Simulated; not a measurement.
**Angle-resolved view of trilayer T-VS2**

Aim: the bands that angle-resolved photoemission would see on trilayer T-VS2, and the vacuum level.

Main program and level: unnamed code; DFT, PBEsol, plane-wave PAW, default files, scalar-relativistic.

## Step 1: The structure

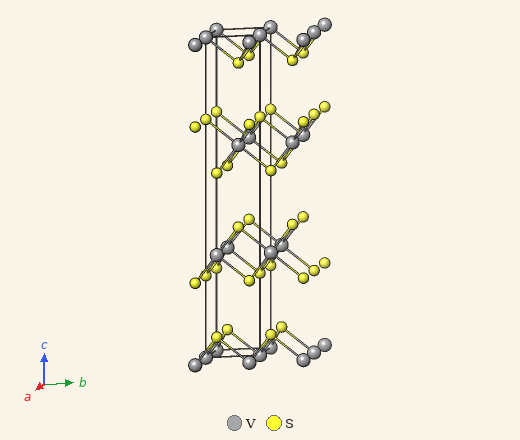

The starting structure, seen slightly off an axis (vanadium grey, sulfur yellow). 2×2×1 cells are drawn. This picture shows the conventional cell, with its axes. Bonds to atoms that aren't drawn are left out. Some periodic images of atoms are drawn too.

Coordinates:

```cif
data_structure
_symmetry_space_group_name_H-M 'P 1'
_symmetry_Int_Tables_number 1
_cell_length_a 6.4247
_cell_length_b 6.4247
_cell_length_c 6.4247
_cell_angle_alpha 29.473
_cell_angle_beta 29.473
_cell_angle_gamma 29.473
_cell_volume 56.82
loop_
_atom_site_label
_atom_site_type_symbol
_atom_site_fract_x
_atom_site_fract_y
_atom_site_fract_z
_atom_site_occupancy
V1 V 0.00000 0.00000 0.00000 1
S2 S 0.25609 0.25609 0.25609 1
S3 S 0.74391 0.74391 0.74391 1
```

## Step 2: The crystal that the slab is cut from

The crystal itself, as given and without relaxation, is the reference for what the surface changes.

File input.yaml:

```yaml
crystal:
  lattice:
    - [1.6342749416, 0.9435490775, 6.1413421183]
    - [-1.6342749416, 0.9435490775, 6.1413421183]
    - [0.0, -1.8870981549, 6.1413421183]
  atoms:
    - { symbol: V, position: [0.0, 0.0, 0.0], spin: 2.0 }
    - { symbol: S, position: [0.25609337, 0.25609337, 0.25609337] }
    - { symbol: S, position: [0.74390663, 0.74390663, 0.74390663] }
magnetization:
  spin_polarized: true
kpoints:
  mp_grid: { grid: [8, 8, 8] }
scf:
  occupations: { method: fermi_dirac, width: 0.05 }
  n_extra_bands: 4
hamiltonian:
  xc: pbesol
  pseudopotentials: { kind: paw }
output:
  forces: true
  stress: true
```

On the command line:

```bash
> dft run input.yaml --threads 4 --pin off --max-ram 8192MiB --backend cpu --events-out ev --progress --plain --runs-dir out
```

Numbers of over 12 decimals in the logs are rounded to 6 here.

The program printed:

```text
Warning: the band count 17 (scf.n_extra_bands) hosts the net moment |M| = 2.0000 μB (N_el = 25) but caps the reachable moment at 2·n_bands − N_el = 9.0000 μB, below the 18 bands that the automatic rule leaves for it — a moment growing past the seed, or the majority channel's smearing tail, pins there with fewer empty majority states than that count leaves; raise or omit scf.n_extra_bands unless the cap is intended
basis.fft_grid_basis auto: the FFT boxes are laid along the combinations [[1, 0, -1], [0, 1, -1], [0, 0, 1]] of the cell's own vectors, 3.269, 3.269 and 6.425 Å long. The dense box has 24×24×45 points. Along the cell's own vectors, as sized, it would have 45×45×45, 3.52 times as many. Of the 12 symmetry operations that the crystal satisfies within crystal.symmetry.tolerance (time reversal apart; of a slab, those that [...]
scf.n_extra_bands = 4 over 13 filled bands (N_el = 25.0): the run solves 17 bands
Engine: dft, aarch64-unknown-linux-gnu
Pseudopotentials: kind: paw
Pseudopotential: V, paw, valence charge 13, recommended cutoff 420 eV (normal), V.paw
Pseudopotential: S, paw, valence charge 6, recommended cutoff 420 eV (normal), S.paw
Functional definition: PBEsol
  exchange = pbesol_x
  correlation = pbesol_c
Crystal: 3 atoms, lattice volume = 56.820 Å³
Basis set: ecut = 420 eV, 1113 PW (Γ), FFT grids on a1−a3, a2−a3, a3, exchange–correlation on 48×48×90 points (8 copies of the dense FFT grid, shifted against one another)
Bands: 17, of which v1, the nominal top of the filled ones, is band 13 counted from 1 (12 counted from 0)
Symmetry: 12 space group operations
Space group: R-3m (ITA 166), of the structure as read, at distance tolerance 3.8e-5 Å
Magnetic group: BNS 166.97 (UNI 1327), of the structure as read, at distance tolerance 3.8e-5 Å
k-points: 65 of 512
Non-local potential: V, projectors of the file, l = 0: 3, l = 1: 2, l = 2: 3, l = 3: 1
Non-local potential: S, projectors of the file, l = 0: 2, l = 1: 2, l = 2: 2
PAW form: soft (Blöchl's): semilocal exchange-correlation on the pseudo side does not see the compensation charge
PAW frozen core: V, regenerated for the run's functional, and the local potential with it (the file was generated under x = pbe(κ = 0.804, μ = 0.219515), c = pbe(β = 0.066725))
PAW frozen core: S, regenerated for the run's functional, and the local potential with it (the file was generated under x = pbe(κ = 0.804, μ = 0.219515), c = pbe(β = 0.066725))
PAW one-centre angular grid: V, 590 points (default); XC on 64 Gauss nodes
PAW one-centre angular grid: S, 110 points (default); XC on 64 Gauss nodes
Initial density: superposition of atomic densities (chi_scale 0.1, normalization cell, long waves kept (reshape's long-wave potential 0.06 eV rms))
Starting moments: Σ|m| = 2 μB on 1 of 3 sites
Initial wavefunctions: pseudopotential atomic-orbital guess
Functional: x = pbesol(κ = 0.804, μ = 0.123457), c = pbesol(β = 0.046)
SCF iter   1: F=—  HF=-4658.923721 eV  |F-HF|=—  |Δ(HF+E_count)|=         —  Δρ=6.57e-2 (↑6.57e-2 ↓3.77e-2)  dr2=2.26e0  dr2_m=1.13e0  M=0.654 μB ∫|m|=0.801 μB  β_m=0.30  ethr=3.10e-3  ⟨swp⟩=5.8  Hψ=11420  notcnv=0
Mixer restart at iter 1: flushing history
preconditioner: auto → Kerker (q_TF=auto, 2.379 Å⁻¹)  [metal: Δε(μ)=0.070 eV  Ē_g=7.574 eV  σ=0.050 eV  W_gap=0.34  n_scr=16 (ndim 8)  ℏωp=20.3 eV  f_vac=0.013  D(μ)=0.78/eV (n_scr^D=2)]
spin=Collinear: Kerker preconditioning applied to the charge; magnetization (m = ρ↑ − ρ↓) channel mixes plain (no charge-response kernel on spin).
SCF iter   2: F=—  HF=-4658.082451 eV  |F-HF|=—  |Δ(HF+E_count)|=   8.41e-1  Δρ=3.66e-2 (↑3.66e-2 ↓3.18e-2)  dr2=1.42e0  dr2_m=4.89e-1  M=0.684 μB ∫|m|=0.848 μB  β_m=0.53  ethr=3.10e-3  ⟨swp⟩=2.3  Hψ=4307  notcnv=0
SCF iter   3: F=—  HF=-4657.906631 eV  |F-HF|=—  |Δ(HF+E_count)|=   1.76e-1  Δρ=1.45e-2 (↑8.31e-3 ↓1.45e-2)  dr2=7.41e-1  dr2_m=4.10e-2  M=0.658 μB ∫|m|=0.841 μB  β_m=0.76  ethr=3.10e-3  ⟨swp⟩=2.0  Hψ=3618  notcnv=0
SCF iter   4: F=—  HF=-4657.754135 eV  |F-HF|=—  |Δ(HF+E_count)|=   1.52e-1  Δρ=4.15e-3 (↑4.15e-3 ↓3.72e-3)  dr2=8.20e-2  dr2_m=2.00e-4  M=0.612 μB ∫|m|=0.766 μB  β_m=0.88  ethr=2.96e-3  ⟨swp⟩=2.3  Hψ=3701  notcnv=0
SCF iter   5: F=—  HF=-4657.783010 eV  |F-HF|=—  |Δ(HF+E_count)|=   2.89e-2  Δρ=2.58e-3 (↑2.58e-3 ↓2.43e-3)  dr2=2.29e-2  dr2_m=9.08e-6  M=0.613 μB ∫|m|=0.758 μB  β_m=0.94  ethr=3.28e-4  ⟨swp⟩=2.4  Hψ=4113  notcnv=0
SCF iter   6: F=—  HF=-4657.785191 eV  |F-HF|=—  |Δ(HF+E_count)|=   2.18e-3  Δρ=2.05e-3 (↑2.05e-3 ↓1.72e-3)  dr2=1.36e-2  dr2_m=1.74e-5  M=0.618 μB ∫|m|=0.768 μB  β_m=0.97  ethr=9.16e-5  ⟨swp⟩=2.4  Hψ=4225  notcnv=0
SCF iter   7: F=—  HF=-4657.786501 eV  |F-HF|=—  |Δ(HF+E_count)|=   1.31e-3  Δρ=3.16e-4 (↑3.16e-4 ↓2.24e-4)  dr2=2.12e-4  dr2_m=2.08e-5  M=0.615 μB ∫|m|=0.761 μB  β_m=0.99  ethr=5.44e-5  ⟨swp⟩=2.4  Hψ=3668  notcnv=0
SCF iter   8: F=—  HF=-4657.786694 eV  |F-HF|=—  |Δ(HF+E_count)|=   1.93e-4  Δρ=2.44e-4 (↑2.44e-4 ↓7.23e-5)  dr2=8.69e-5  dr2_m=5.01e-6  M=0.615 μB ∫|m|=0.762 μB  β_m=0.99  ethr=8.49e-7  ⟨swp⟩=2.0  Hψ=3151  notcnv=0
SCF iter   9: F=—  HF=-4657.786711 eV  |F-HF|=—  |Δ(HF+E_count)|=   1.70e-5  Δρ=2.65e-5 (↑2.62e-5 ↓2.65e-5)  dr2=2.83e-7  dr2_m=3.17e-7  M=0.616 μB ∫|m|=0.763 μB  β_m=1.00  ethr=3.48e-7  ⟨swp⟩=2.0  Hψ=3064  notcnv=0
SCF iter  10: F=—  HF=-4657.786711 eV  |F-HF|=—  |Δ(HF+E_count)|=   6.65e-7  Δρ=5.06e-6 (↑5.06e-6 ↓1.82e-6)  dr2=1.89e-8  dr2_m=4.75e-9  M=0.616 μB ∫|m|=0.763 μB  β_m=1.00  ethr=1.13e-9  ⟨swp⟩=2.1  Hψ=3686  notcnv=0
SCF iter  11: F=-4657.786711 eV  HF=-4657.786711 eV  |F-HF|=1.03e-8  |Δ(HF+E_count)|=   9.71e-9  Δρ=1.90e-6 (↑1.90e-6 ↓1.46e-6)  dr2=1.17e-8  dr2_m=2.93e-11  M=0.616 μB ∫|m|=0.763 μB  ethr=7.55e-11  ⟨swp⟩=2.0  Hψ=7286  notcnv=0
SCF 1 converged in 11 iterations: F = -4657.786711 eV  dr2 = 1.17e-8
  greatest PAW one-centre occupation: 1.000 electrons in one spin orbital (limit 2), on the V atom at site 0 (counted from 0), in its partial waves of l = 0
SCF converged after 11 iterations
Magnetization: 0.6156 μB (12.8078 up, 12.1922 down)
Absolute magnetization: 0.7631 μB (∫|ρ↑−ρ↓|, with the PAW one-centre terms)
Spin contamination: 0.0173 ħ² per cell (⟨S²⟩ above its minimum at these occupations)
Per-site moments (μB) at R_I (Å): [(0.546630, 0.974956), (-0.022092, 0.974956), (-0.022092, 0.974956)]
Free energy (F): -4657.786711 eV
Harris-Foulkes:  -4657.786711 eV  (|F-HF|=1.03e-8)
Internal energy: -4657.777515 eV  (E = F + TS)
E sigma→0 (E₀):  -4657.782113 eV
Entropy (-TS):   -0.009196 eV (-3.065 meV/atom)
Fermi energy:    7.742745 eV
--- Per-component energies (eV) ---
  E_band       = -257.917907
  E_kinetic    = 546.920393
  E_local      = -2221.752881  (includes V_loc(G=0)·N_el)
  E_nonlocal   = 11.846228
  E_hartree    = 974.487007
  E_xc         = -320.972199
  E_vxc        = -338.584452  (∫ρ·V_xc dr)
  E_paw        = -2253.513566  (= ΣΔE_a)
  E_vpaw       = -205.315899  (= ΣTr[D̂ρ^β])
  E_aug_tail   = 0.000260  (compensation charges beyond the density's cutoff)
  E_ewald      = -1395.066334
  E_core_change = 0.273578  (= ΣΔE_core)
  E_smearing   = -0.009196  (= −TS)
  E_closure    = -0.000000  (closes the sum)
  Σ components = -4657.786711   (vs F -4657.786711, Δ=0.00e0)
--- Forces (eV/Å), atoms counted from 1 ---
  atom   1  V      0.00000000    -0.00000000     0.00000000
  atom   2  S      0.00000000     0.00000000     0.08166129
  atom   3  S      0.00000000    -0.00000000    -0.08166129
  max |Σ_I F_I| component: 1.39e-17 eV/Å
--- Stress (GPa, compression-positive) ---
       -7.324871       0.000000       0.000000
        0.000000      -7.324871       0.000000
        0.000000       0.000000      -1.233057
  P = ⅓ Tr σ = -5.2943 GPa (-52.943 kbar)
```

Elapsed: 2.1 s, on 4 threads of Arm Neoverse V2, shared host; peak memory 0.48 GiB; 7.5 s of CPU time.

This step gave:

| Property | Result |
| --- | --- |
| free energy | -4657.7867 eV |
| energy at zero smearing | -4657.7821 eV |
| smearing term TS | 0.009196 eV |
| Fermi energy | 7.743 eV |
| magnetization | 0.6156 μB |
| absolute magnetization | 0.7631 μB |
| site moments | 0.5466, -0.02209, -0.02209 μB |
| symmetry operations | 12 |
| pressure | -5.294 GPa |

At this lattice the functional leaves a pressure of -5.3 GPa, which narrows the bands against the functional's own equilibrium.

The run ends at a pressure of -5.29 GPa, with forces up to 0.082 eV/Å.

[end of part 1 of 4]

[Logs are printed without paths, hosts, clocks, repeated set-up lines and the standing remarks that a program may print on its own settings, such as how far it seeks lower states.]

[Hosts, paths, dates, database ids (printed as entryN), source tags and the programs' standing remarks are cut or masked in the printed files.]

[Maps of the electrostatic potential energy from the program leave out the sawtooth potential of an applied field or a dipole correction, so their vacuum need not be flat; work functions include it.]
